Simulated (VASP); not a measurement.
# Which axis? Three views of Mn₃Sn

Mn₃Sn in the hexagonal space group P6₃/mmc; a = 5.307 Å and c = 4.225 Å. This is the relaxed structure, by PBEsol with D3(BJ) dispersion in VASP.

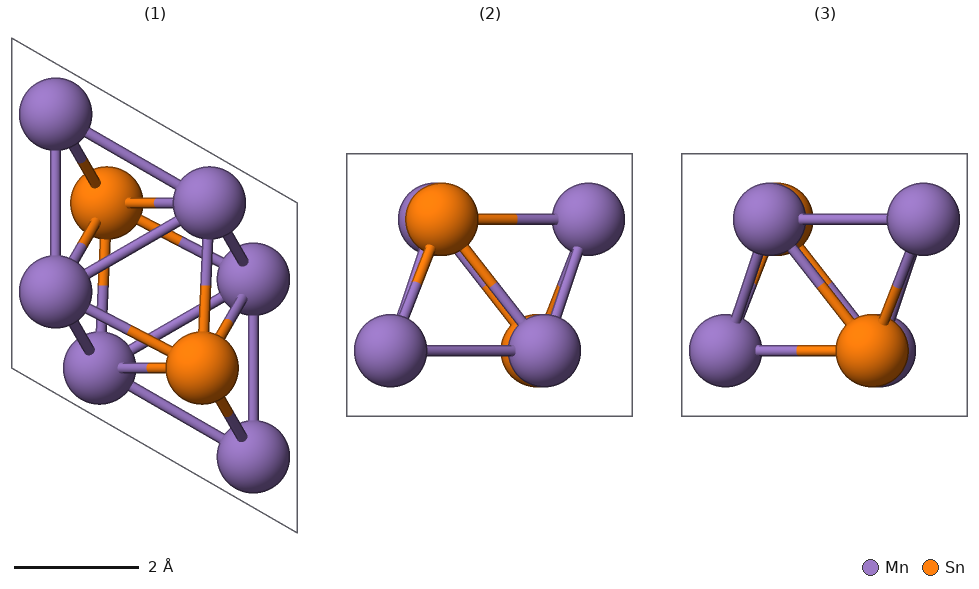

**Which panel looks down c?** Panel (1). Down c the outline of a hexagonal cell is a rhombus with angles of 60° and 120°, 5.31 Å on a side. The other two show rectangles of 4.60 by 4.23 Å, since a and b make an angle of 120° and so one of them is seen foreshortened.

Run time: 1.7 min on 8 MPI ranks of AMD EPYC 9R45 (Zen 5), shared host (VASP, cell relaxation, PBEsol+D3(BJ), spin-polarised, Mn3Sn, 8 atoms, k-mesh 6×6×8, cutoff 450 eV).
